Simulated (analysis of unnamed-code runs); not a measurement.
# V_F in LiF: formation energy and charge states

An F vacancy (V_F) in LiF (Fm3̄m), in a supercell of 64 atoms, by PBE0 in CP2K. Formation energies are given with chemical potentials of the pure elements. For F this is the F-rich limit, where the defect costs the most; other conditions shift all charge states alike. The solid line is the lowest formation energy, dotted lines continue each charge state, and the slope is the charge.

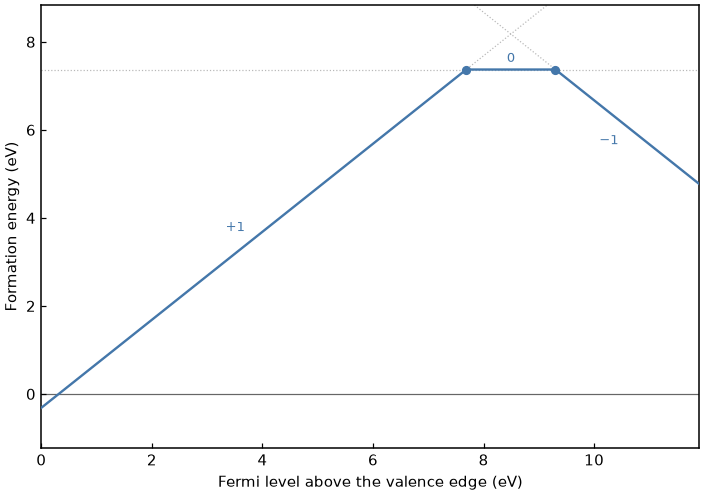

As the Fermi level rises through the gap, the lowest state goes +1 → 0 → −1. The transition levels are ε(+1/0) = 7.69 eV and ε(0/−1) = 9.30 eV above the valence edge. The formation energy is negative below about 0.3 eV; the crystal would take up the defect until the Fermi level leaves that range.

| charge state | formation energy at the valence edge (eV) | at the conduction edge (eV) |
| --- | --- | --- |
| +1 | −0.32 | 11.59 |
| 0 | 7.37 | 7.37 |
| −1 | 16.67 | 4.77 |

Charge states from +1 to −1 were run. The corrections for finite cell size reach 0.47 eV. The gap is 11.90 eV in PBE0.

Unless a measurement is named, the values are calculated.

Measured cost of this study's runs, whether or not they are used above (CP2K, SCF), all on 1 thread of Arm Neoverse V2, shared host:

| level | formula | atoms | charge | wall time |
| --- | --- | --- | --- | --- |
| PBE0 | Li32F31 | 63 | +1 | 13 min |
| PBE0 | LiF | 64 | 0 | 13 min |
| PBE0 | Li32F31 | 63 | -1 | 15 min |
| PBE0, spin-polarised | Li32F31 | 63 | 0 | 18 min |
